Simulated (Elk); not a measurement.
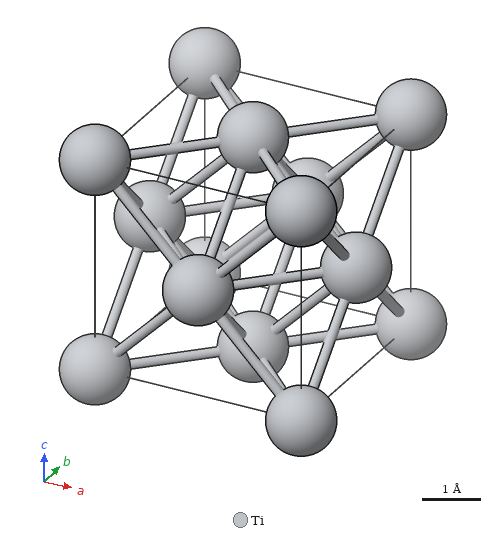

Drawn in the ball-and-stick manner and seen from a general direction. The drawn cell (a repeat of the simulation cell) is drawn as a box.

The element is titanium. Strictly the space group is I4/mmm (No. 139, within 0.01 Å). It is a distorted form of a face-centred cubic structure, space group Fm-3m (No. 225) within 0.25 Å: face-centred cubic (Cu type). The cell holds four atoms. Ti is linked to twelve Ti in a cuboctahedral arrangement at about 2.9 Å. The bonds build a three-dimensional framework.

The cell started as a structure listed in the Materials Project. The cell was then strained or its atoms displaced on purpose. Elk was used for an electronic-structure calculation on it.

Cost: the Elk run behind this took 16 s of wall time on one thread (processor not recorded).
